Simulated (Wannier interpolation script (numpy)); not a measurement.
# How BaHg turns charge current into spin current

BaHg in the cubic space group Pm3̄m; a = 4.179 Å. PBEsol with spin–orbit coupling in the unnamed code, Wannier interpolation from 4 × 4 × 4 to 76 × 76 × 76 k-points, with Fermi occupations at 300 K. In σ^z_xy the upper letter is the direction of the spin, the lower ones those of current and field. The unit, (ħ/e) S/cm, gives half the numbers of ħ/2e. In this cubic crystal one number holds for every such set of perpendicular axes, up to the sign.

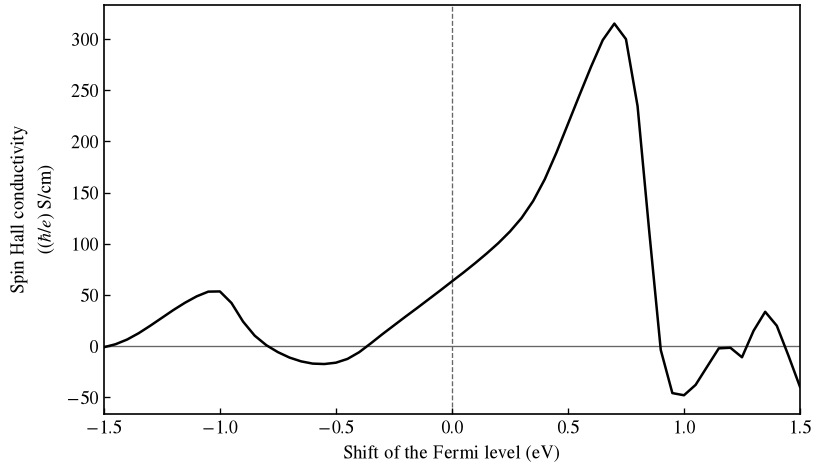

The spin Hall conductivity of the neutral crystal, at zero shift, is 63 (ħ/e) S/cm. A shift by up to 0.1 eV either way takes it anywhere between 46 and 81 (ħ/e) S/cm. The curve lies farthest from zero at +0.70 eV, with 315 (ħ/e) S/cm. Other potentials or Wannier functions can move such values by a tenth or more. Small kinks in the curve can come from the finite mesh. The bands are held fixed while the Fermi level moves. Impurity scattering (skew scattering, side jump) isn't included. The structure is taken as given: this run doesn't tell whether it is the form that the compound takes at room conditions.

Values given without a source come from calculations.

Cost of the run (Wannier interpolation script, sums over meshes up to 76×76×76, PBEsol, spin-orbit, BaHg, 2 atoms, k-mesh 4×4×4, cutoff 420 eV): 36 s of wall time on 4 threads of Intel Xeon Platinum 8488C (Sapphire Rapids), shared host. The earlier runs whose files it reads are not counted.
